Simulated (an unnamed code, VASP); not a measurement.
**LiH in two plane-wave programs**

One calculation is typed for both programs; each brings its own data sets and cutoff. How far apart do they land?

Method: plane waves, with VASP 6.6.1 beside it; band structure at PBE-EpsX and band structure at HSE03, in the unnamed code.

The database entry behind the starting cell differs from later determinations by our own check (the deuteride, about 0.2 % short), so it need not match the best structure at ambient conditions.

### Step 1. Starting point

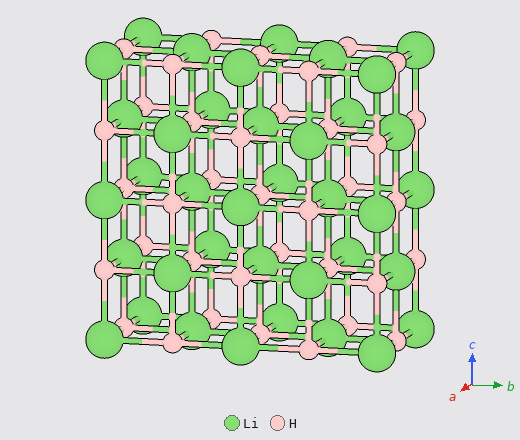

The starting structure, seen slightly off an axis (lithium green, hydrogen pink). 1×2×2 cells are drawn. This picture shows the conventional cell, with its axes. Some periodic images of atoms are drawn too.

### Step 2. VASP: band structure, PBE-EpsX

The same path points are solved in both programs, so levels can be compared one by one.

Lines of VASP's logs that name or quote its potential files are left out.

Input file INCAR:

```
SYSTEM = LiH
PREC = Accurate
ENCUT = 650
EDIFF = 1E-06
NELM = 100
ISMEAR = 0
SIGMA = 0.02
LREAL = .FALSE.
ALGO = Normal
LHFCALC = .TRUE.
AEXX = 0.232
GGA = PE
LASPH = .TRUE.
NBANDS = 8
PRECFOCK = Fast
HFRCUT = -1
LORBIT = 11
LWAVE = .FALSE.
LCHARG = .FALSE.
KPAR = 4
```

Input file POSCAR:

```
LiH
1.0
    0.0000000000      2.0367500000      2.0367500000
    2.0367500000      0.0000000000      2.0367500000
    2.0367500000      2.0367500000      0.0000000000
Li H
1 1
Direct
    0.0000000000      0.0000000000      0.0000000000
    0.5000000000      0.5000000000      0.5000000000
```

Input file KPOINTS:

```
Automatic mesh
0
Gamma
6 6 6
0 0 0
```

Input file KPOINTS_OPT:

```
Line mode
6
Line-mode
Reciprocal
  0.00000000   0.00000000   0.00000000 GAMMA
  0.50000000   0.00000000   0.50000000 X

  0.50000000   0.00000000   0.50000000 X
  0.50000000   0.25000000   0.75000000 W

  0.50000000   0.25000000   0.75000000 W
  0.37500000   0.37500000   0.75000000 K

  0.37500000   0.37500000   0.75000000 K
  0.00000000   0.00000000   0.00000000 GAMMA

  0.00000000   0.00000000   0.00000000 GAMMA
  0.50000000   0.50000000   0.50000000 L

  0.50000000   0.50000000   0.50000000 L
  0.62500000   0.25000000   0.62500000 U

  0.62500000   0.25000000   0.62500000 U
  0.50000000   0.25000000   0.75000000 W

  0.50000000   0.25000000   0.75000000 W
  0.50000000   0.50000000   0.50000000 L

  0.50000000   0.50000000   0.50000000 L
  0.37500000   0.37500000   0.75000000 K

  0.62500000   0.25000000   0.62500000 U
  0.50000000   0.00000000   0.50000000 X
```

The projector-augmented-wave data sets are Li_sv and H (PBE family, release 64).

Started as:

```sh
$ mpirun -np 4 vasp_std
```

Numbers of over 12 decimals in the logs are rounded to 6 here.

Output:

```text
[banner, memory and clock lines left out]
running    4 mpi-ranks, on    1 nodes
 distrk:  each k-point on    1 cores,    4 groups
 distr:  one band on    1 cores,    1 groups

 POSCAR found type information on POSCAR LiH
 POSCAR found :  2 types and       2 ions
 LDA part: xc-table for (Slater+PW92), standard interpolation
 found WAVECAR, reading the header
 POSCAR, INCAR and KPOINTS ok, starting setup
 FFT: planning ... GRIDC
 FFT: planning ... GRID_SOFT
 FFT: planning ... GRID
 HFRCUT set to (new)   9.551453
 reading WAVECAR
 the WAVECAR file was read successfully
 initial charge from wavefunction
 entering main loop
       N       E                     dE             d eps       ncg     rms          rms(c)
DAV:   1    -0.705376692559E+01   -0.70538E+01   -0.10250E-01   264   0.242E+00    0.817E-02
DAV:   2    -0.705443082419E+01   -0.66390E-03   -0.13936E-03   336   0.306E-01    0.575E-02
DAV:   3    -0.705438189065E+01    0.48934E-04   -0.37139E-05   328   0.461E-02    0.360E-02
DAV:   4    -0.705436516906E+01    0.16722E-04   -0.15554E-05   320   0.249E-02    0.224E-02
DAV:   5    -0.705436216453E+01    0.30045E-05   -0.65038E-06   320   0.160E-02    0.142E-02
DAV:   6    -0.705436214805E+01    0.16479E-07   -0.19287E-06   272   0.889E-03
   1 F= -.70543621E+01 E0= -.70543621E+01  d E =-.322912E-17
 Start KPOINTS_OPT (optional k-point list driver)
k-point batch [1-16\60]
       N       E                     dE             ncg
DAV:   1    -0.155395979599E+04   -0.46131E+04      264
DAV:   2    -0.162384267899E+04   -0.69883E+02      352
DAV:   3    -0.162525377946E+04   -0.14111E+01      376
DAV:   4    -0.162525918620E+04   -0.54067E-02      440
DAV:   5    -0.162525919014E+04   -0.39430E-05      464
DAV:   6    -0.162525919014E+04   -0.15398E-08      448
[...]
k-point batch [49-60\60]
       N       E                     dE             ncg
DAV:   1    -0.373245060561E+03   -0.35277E+04      192
DAV:   2    -0.422445639807E+03   -0.49201E+02      264
DAV:   3    -0.423494161040E+03   -0.10485E+01      272
DAV:   4    -0.423499254783E+03   -0.50937E-02      320
DAV:   5    -0.423499262077E+03   -0.72940E-05      320
DAV:   6    -0.423499262085E+03   -0.78998E-08      280
```

OUTCAR, selected parts (step 2):

```text
ion  position               nearest neighbor table
   1  0.000  0.000  0.000-
   2  0.500  0.500  0.500-

  LATTYP: Found a face centered cubic cell.
 ALAT       =     4.0735000000

 Subroutine GETGRP returns: Found 48 space group operations
 (whereof 48 operations were pure point group operations)

The static configuration has the point symmetry O_h .

 Found     16 irreducible k-points:

   k-points           NKPTS =     16   k-points in BZ     NKDIM =    216   number of bands    NBANDS=      8

   dimension x,y,z NGX =    24 NGY =   24 NGZ =   24
   dimension x,y,z NGXF=    48 NGYF=   48 NGZF=   48

   ENCUT  =  650.0 eV  47.77 Ry    6.91 a.u.   5.99  5.99  5.99*2*pi/ulx,y,z

   NELECT =       4.0000    total number of electrons

 k-points in reciprocal lattice and weights: Automatic mesh
   0.00000000  0.00000000  0.00000000       0.005
   0.16666667  0.00000000  0.00000000       0.037
   0.33333333  0.00000000  0.00000000       0.037
   0.50000000  0.00000000  0.00000000       0.019
   0.16666667  0.16666667  0.00000000       0.028
   0.33333333  0.16666667  0.00000000       0.111
   0.50000000  0.16666667  0.00000000       0.111
  -0.33333333  0.16666667  0.00000000       0.111
  -0.16666667  0.16666667  0.00000000       0.056
[...]
-0.33333333  0.33333333  0.16666667       0.111
  -0.33333333  0.50000000  0.16666667       0.056

  exchange ACFDT corr.  =         0.00000000  see jH, gK, PRB 81, 115126

 average (electrostatic) potential at core
       1 -57.9249       2 -29.9260

 E-fermi :  -0.9954

 k-point     1 :       0.0000    0.0000    0.0000
  band No.  band energies     occupation
      1     -48.2827      2.00000
      2      -6.9929      2.00000
      3      16.7478      0.00000
      4      18.4596      0.00000
      5      18.4596      0.00000
      6      18.4596      0.00000
      7      22.9562      0.00000
    ...

 k-point     2 :       0.1667    0.0000    0.0000
  band No.  band energies     occupation
      1     -48.2728      2.00000
      2      -6.4579      2.00000
      3      13.0658      0.00000
      4      16.6440      0.00000
      5      17.6313      0.00000
      6      17.6314      0.00000
      7      22.8180      0.00000
    ...

 k-point     3 :       0.3333    0.0000    0.0000
  band No.  band energies     occupation
      1     -48.2511      2.00000
      2      -4.9880      2.00000
      3       7.8009      0.00000
      4      14.9376      0.00000
      5      17.0041      0.00000
      6      17.0042      0.00000
      7      21.0933      0.00000
    ...

  energy-cutoff  :      650.00
  volume of cell :       16.90
      direct lattice vectors                 reciprocal lattice vectors
     0.000000000  2.036750000  2.036750000    -0.245489137  0.245489137  0.245489137
     2.036750000  0.000000000  2.036750000     0.245489137 -0.245489137  0.245489137
     2.036750000  2.036750000  0.000000000     0.245489137  0.245489137 -0.245489137

 POSITION                                       TOTAL-FORCE (eV/Angst)
 -----------------------------------------------------------------------------------
      0.00000      0.00000      0.00000         0.000000     -0.000000     -0.000000
      2.03675      2.03675      2.03675         0.000000      0.000000      0.000000
 -----------------------------------------------------------------------------------
    total drift:                               -0.000000     -0.000000     -0.000000

  FREE ENERGIE OF THE ION-ELECTRON SYSTEM (eV)
  ---------------------------------------------------
  free  energy   TOTEN  =        -7.0543621481 eV

  energy  without entropy=       -7.0543621481  energy(sigma->0) =       -7.05436215

 total charge
# of ion       s       p       d       tot
------------------------------------------
    1        2.018   0.060   0.000   2.078
    2        0.539   0.001   0.000   0.540
--------------------------------------------------
tot          2.557   0.061   0.000   2.618

[... 3 further parts left out ...]
```

### Step 3. The unnamed code: band structure, PBE-EpsX

The unnamed code runs on its default PAW (the set named soft_2) files.

The same cell, functional, mesh and smearing now go to the unnamed code, which takes its cutoff from its data sets.

Input file input.yaml:

```yaml
crystal:
  lattice:
    - [0.0, 2.03675, 2.03675]
    - [2.03675, 0.0, 2.03675]
    - [2.03675, 2.03675, 0.0]
  atoms:
    - { symbol: Li, position: [0.0, 0.0, 0.0] }
    - { symbol: H, position: [0.5, 0.5, 0.5] }
hamiltonian:
  xc: { exchange: pbe, correlation: pbe, exx: { coeff: 0.232 } }
  pseudopotentials: { kind: paw }
kpoints:
  mp_grid: { grid: [6, 6, 6] }
  band_path:
    path:
      - [0.0, 0.0, 0.0]
      - [0.5, 0.0, 0.5]
      - [0.5, 0.2, 0.7]
      - [0.4, 0.35, 0.75]
      - [0.15, 0.15, 0.3]
      - [0.2, 0.2, 0.2]
      - [0.55, 0.4, 0.55]
      - [0.6, 0.25, 0.65]
      - [0.5, 0.25, 0.75]
      - [0.5, 0.5, 0.5]
      - [0.375, 0.375, 0.75]
      - [0.5, 0.0, 0.5]
    npoints: 1
scf:
  occupations: { method: gaussian, width: 0.02 }
  n_extra_bands: 7
output:
  forces: true
  stress: true
  eigenvalues: true
```

Started as:

```sh
$ dft run input.yaml --threads 4 --pin off --max-ram 9216MiB --backend cpu --events-out ev --progress --plain --runs-dir out
```

Output:

```text
Warning: output.stress: scf.convergence.dr2_threshold = 1e-7 eV (the SCF's general default) is looser than the 2e-10 eV advised for a printed stress (1e-10 eV for each atom of the cell: 2). What an SCF threshold leaves in a stress goes as its square root, and in the free energy as the threshold itself, and one threshold admits the most on a small cell: [figures from the program's tests cut] Set scf.convergence.dr2_threshold to 2e-10 eV or tighter. The threshold is an SCF's pass mark: one that does not reach it within its budget of iterations ends unconverged, or closes short of it on a stop that the run arms, and scf.convergence.dr2_threshold's page says what that costs each kind of run
Warning: output.stress: scf.exx.energy_threshold = 1e-6 eV is looser than the 2e-8 eV advised for a stress under a hybrid functional (1e-8 eV for each atom of the cell: 2). Every SCF of the exchange loop can meet its threshold on dr2 while the loop round them stops early: no threshold on dr2 bounds what that leaves in the stress. Set scf.exx.energy_threshold to 2e-8 eV or tighter. The threshold is the loop's pass mark: a loop that does not reach it within its budget of cycles ends unconverged, and scf.exx.energy_threshold's page has the law
scf.n_extra_bands = 7 over 2 filled bands (N_el = 4.0): the run solves 9 bands
Engine: dft, aarch64-unknown-linux-gnu
Pseudopotentials: kind: paw
Pseudopotential: Li, paw, valence charge 3, recommended cutoff 420 eV (normal), Li.paw
Pseudopotential: H, paw, valence charge 1, recommended cutoff 420 eV (normal), H.paw
Functional definition: unnamed
  parameter a_1 = 0.232
  exchange = (1 - a_1)*pbe_x + a_1*exact_x
  correlation = pbe_c
Crystal: 2 atoms, lattice volume = 16.898 Å³
Basis set: ecut = 420 eV, 331 PW (Γ), exchange–correlation on 40×40×40 points (8 copies of the dense FFT grid, shifted against one another)
Bands: 9, of which v1, the nominal top of the filled ones, is band 2 counted from 1 (1 counted from 0)
Symmetry: 48 space group operations
Space group: Fm-3m (ITA 225), of the structure as read, at distance tolerance 2.6e-5 Å
k-points: 16 of 216
Non-local potential: Li, projectors of the file, l = 0: 3, l = 1: 2, l = 2: 1
Non-local potential: H, projectors of the file, l = 0: 2, l = 1: 1
PAW form: soft (Blöchl's): semilocal exchange-correlation on the pseudo side does not see the compensation charge
PAW one-centre angular grid: Li, 110 points (default); XC on 64 Gauss nodes
PAW one-centre angular grid: H, 110 points (default); XC on 64 Gauss nodes
Initial density: superposition of atomic densities (neutral atoms: chi_scale 0, normalization atom), corrected by the library's trained network
Initial wavefunctions: pseudopotential atomic-orbital guess
Functional: x = pbe(κ = 0.804, μ = 0.219515), c = pbe(β = 0.066725), warm-up for x = 0.768 pbe(κ = 0.804, μ = 0.219515) + 0.232 exact, c = pbe(β = 0.066725)
SCF iter   1: F=—  HF=-221.386506 eV  |F-HF|=—  |Δ(HF+E_count)|=         —  Δρ=8.52e-4  dr2=5.70e-5  ethr=1.77e-3  ⟨swp⟩=2.0  Hψ=926  notcnv=0
preconditioner: auto → none  [insulator: Δε(μ)=3.006 eV  Ē_g=19.106 eV  σ=0.020 eV  W_gap=1.00  n_scr=0 (ndim 8)  ℏωp=12.8 eV  f_vac=0.000  D(μ)=0.00/eV (n_scr^D=0)]
SCF iter   2: F=-221.386556 eV  HF=-221.386539 eV  |F-HF|=1.66e-5  |Δ(HF+E_count)|=   3.36e-5  Δρ=3.67e-4  dr2=9.34e-6  ethr=1.43e-6  ⟨swp⟩=2.5  Hψ=197  notcnv=0  defer=1
SCF 1 stopped early in 2 iterations: F = -221.386556 eV  dr2 = 9.34e-6
  greatest PAW one-centre occupation: 1.000 electrons in one spin orbital (limit 2), on the Li atom at site 0 (counted from 0), in its partial waves of l = 0
Initial density: handed on by an earlier stage of this run
Initial wavefunctions: those handed on with the density
Functional: x = 0.768 pbe(κ = 0.804, μ = 0.219515) + 0.232 exact, c = pbe(β = 0.066725)
Frozen-core exchange: fock
SCF iter   1: F=—  HF=-221.559287 eV  |F-HF|=—  |Δ(HF+E_count)|=         —  Δρ=1.84e-3  dr2=2.35e-4  ethr=2.34e-6  ⟨swp⟩=5.0  Hψ=593  notcnv=0
preconditioner: auto → none  [insulator: Δε(μ)=4.530 eV  Ē_g=21.400 eV  σ=0.020 eV  W_gap=1.00  n_scr=0 (ndim 8)  ℏωp=12.8 eV  f_vac=0.000  D(μ)=0.00/eV (n_scr^D=0)]
SCF iter   2: F=—  HF=-221.559220 eV  |F-HF|=—  |Δ(HF+E_count)|=   6.69e-5  Δρ=9.16e-4  dr2=7.20e-5  ethr=2.34e-6  ⟨swp⟩=2.4  Hψ=183  notcnv=0
iter 3 solved again at ethr=8.75e-9 eV; its pass at ethr=1.27e-6 eV (dr2=3.50e-7 eV) is discarded
SCF iter   3: F=—  HF=-221.559220 eV  |F-HF|=—  |Δ(HF+E_count)|=   6.82e-7  Δρ=8.00e-5  dr2=9.27e-5  ethr=8.75e-9  ⟨swp⟩=3.4  Hψ=491  notcnv=0
SCF iter   4: F=—  HF=-221.560000 eV  |F-HF|=—  |Δ(HF+E_count)|=   7.81e-4  Δρ=2.71e-4  dr2=1.33e-5  ethr=8.75e-9  ⟨swp⟩=4.0  Hψ=259  notcnv=0
SCF iter   5: F=—  HF=-221.559996 eV  |F-HF|=—  |Δ(HF+E_count)|=   4.27e-6  Δρ=3.20e-5  dr2=2.04e-6  ethr=8.75e-9  ⟨swp⟩=3.6  Hψ=218  notcnv=0
SCF iter   6: F=-221.560007 eV  HF=-221.560007 eV  |F-HF|=2.40e-8  |Δ(HF+E_count)|=   1.07e-5  Δρ=5.73e-5  dr2=6.20e-7  ethr=2.91e-9  ⟨swp⟩=3.9  Hψ=256  notcnv=0
SCF 2 stopped early in 6 iterations: F = -221.560007 eV  dr2 = 6.20e-7
  greatest PAW one-centre occupation: 0.999 electrons in one spin orbital (limit 2), on the Li atom at site 0 (counted from 0), in its partial waves of l = 0
hybrid outer 1: dexx = +8.319e-4 eV, tail = 2.40e-6 eV
Frozen-core exchange: fock
SCF iter   1: F=—  HF=-221.560020 eV  |F-HF|=—  |Δ(HF+E_count)|=         —  Δρ=2.74e-5  dr2=1.18e-7  ethr=3.00e-7  ⟨swp⟩=2.8  Hψ=315  notcnv=0
preconditioner: auto → none  [insulator: Δε(μ)=4.573 eV  Ē_g=21.408 eV  σ=0.020 eV  W_gap=1.00  n_scr=0 (ndim 8)  ℏωp=12.8 eV  f_vac=0.000  D(μ)=0.00/eV (n_scr^D=0)]
SCF iter   2: F=-221.560020 eV  HF=-221.560020 eV  |F-HF|=2.11e-9  |Δ(HF+E_count)|=   2.29e-9  Δρ=5.01e-6  dr2=2.20e-9  ethr=2.86e-9  ⟨swp⟩=3.1  Hψ=197  notcnv=0
SCF 3 converged in 2 iterations: F = -221.560020 eV  dr2 = 2.20e-9
  Residual-converged pass: ⟨swp⟩=2.7  Hψ=192  notcnv=0  max |occ|·‖R‖ = 2.3e-6 eV (tolerance 2.4e-6 eV)  dr2=2.19e-9  dr2_onsite=8.89e-11  max |Δocc| = 0.0e0
hybrid outer 2: dexx = +9.499e-9 eV, tail = 4.91e-9 eV, Δε = 1.64e-3 eV (about 1.28e-4 eV left of the loop's levels)
NSCF: frozen V_eff on 12 k-points
hybrid SCF converged: 2 outer / 8 inner (+2 warm-up), last move |dexx| = 9.50e-9 eV, tail = 4.91e-9 eV
Stability not checked: this state was not tested for a lower state beside it, because the functional holds exact exchange (a hybrid, or Hartree-Fock), whose exchange loop this test does not read (fock_operator; see scf.lower_state_search)
Free energy (F): -221.560020 eV
Frozen-core exchange: fock
Harris-Foulkes:  -221.560020 eV  (|F-HF|=2.11e-9)
Internal energy: -221.560020 eV  (E = F + TS)
E sigma→0 (E₀):  -221.560020 eV
Fermi energy:    1.798904 eV
--- Per-component energies (eV) ---
  E_band       = -101.137560
  E_kinetic    = 35.647596
  E_local      = -126.423293  (includes V_loc(G=0)·N_el)
  E_nonlocal   = -31.827891
  E_hartree    = 35.423020
  E_xc         = -15.860153
  E_vxc        = -20.493292  (∫ρ·V_xc dr)
  E_exx        = -13.748509  (= α·E_x^exact, valence–valence)
  E_paw        = -12.176855  (= ΣΔE_a)
  E_vpaw       = -1.388828  (= ΣTr[D̂ρ^β])
  E_aug_tail   = -0.001019  (compensation charges beyond the density's cutoff)
  E_ewald      = -92.592916
  E_smearing   = -0.000000  (= −TS)
  E_closure    = 0.000000  (closes the sum)
  Σ components = -221.560020   (vs F -221.560020, Δ=0.00e0)
--- Forces (eV/Å), atoms counted from 1 ---
  atom   1  Li    -0.00000000     0.00000000    -0.00000000
  atom   2  H      0.00000000    -0.00000000     0.00000000
  max |Σ_I F_I| component: 9.08e-31 eV/Å
--- Stress (GPa, compression-positive) ---
       -2.024570      -0.000000      -0.000000
        0.000000      -2.024570      -0.000000
        0.000000      -0.000000      -2.024570
  P = ⅓ Tr σ = -2.0246 GPa (-20.246 kbar)
--- Band table (eV; the first three rows and the last of 16) ---
  k-point 0: bands = ["-47.6550", "-6.3826", "17.3609", "19.1223", "19.1223", "19.1223", "23.5506", "23.5506", "23.5506"]
  k-point 1: bands = ["-47.6445", "-5.8370", "13.6760", "17.2727", "18.2817", "18.2817", "23.4566", "24.8570", "24.8570"]
  k-point 2: bands = ["-47.6232", "-4.3717", "8.4086", "15.5637", "17.6528", "17.6528", "21.7051", "21.7051", "25.9313"]
  k-point 15: bands = ["-47.6009", "-0.6543", "5.1381", "8.2108", "12.6402", "18.6967", "20.8391", "29.7115", "30.1383"]
```

Wall time 9.9 s (4 threads of Arm Neoverse N1, shared host); peak memory 0.45 GiB; 34 s of CPU time.

The column dr2 measures how far the density is from self-consistency, as an energy; F and HF (Harris–Foulkes) agree once it is small.

### Step 4. Side by side

Known differences besides the PAW data sets themselves: exact exchange at q = 0 is treated differently, which shows on coarse meshes; VASP keeps PBE cores, the unnamed code makes them for the functional; the cutoff is 420 eV in the unnamed code and 650 eV in VASP; VASP takes a coarser grid for exact exchange (PRECFOCK = Fast). Total energies have different zeros and are not compared.

Both answers:

```csv
quantity,unnamed code,VASP,difference
gap over the path points (eV),4.573,4.568,+0.005
```

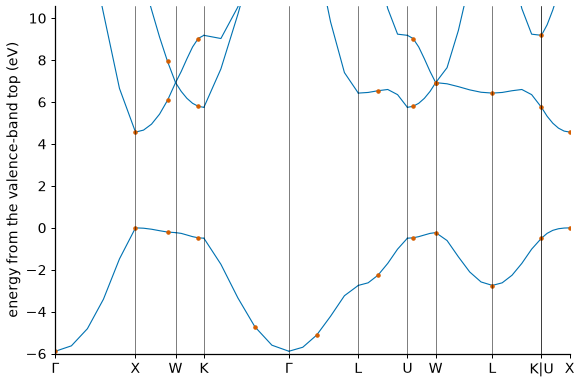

Bands from VASP (lines) and levels from the unnamed code (dots). Dots without a line are higher empty bands that the VASP plot leaves out.

Levels at points of the path, from each program's valence-band top (eV; 1 filled, then empty):

```csv
k (reciprocal lattice),unnamed code,VASP
0.000 0.000 0.000,-5.89 17.85 19.61,-5.88 17.86 19.57
0.500 0.000 0.500,0.00 4.57 12.54,0.00 4.57 12.53
0.500 0.200 0.700,-0.21 6.09 7.94,-0.20 6.09 7.93
0.400 0.350 0.750,-0.48 5.80 9.03,-0.47 5.80 9.04
0.150 0.150 0.300,-4.72 13.04 13.52,-4.72 13.06 13.51
0.200 0.200 0.200,-5.12 13.02 17.36,-5.12 13.03 17.35
0.550 0.400 0.550,-2.27 6.53 12.43,-2.26 6.54 12.43
0.600 0.250 0.650,-0.48 5.80 9.03,-0.47 5.80 9.04
0.500 0.250 0.750,-0.23 6.93 6.93,-0.23 6.93 6.93
0.500 0.500 0.500,-2.75 6.42 15.41,-2.75 6.43 15.40
```

Among the levels compared (up to four filled and three empty ones at each point), filled levels agree within 10 meV and empty ones within 43 meV.

(Part 1 of 2 ends here.)

[Lines on the potential files, build, host, timing and source positions are cut from VASP's logs without a mark.]

[Logs are printed without paths, hosts, clocks, repeated set-up lines and the standing remarks that a program may print on its own settings, such as how far it seeks lower states.]

[Hosts, paths, dates, database ids (printed as entryN), source tags and the programs' standing remarks are cut or masked in the printed files.]
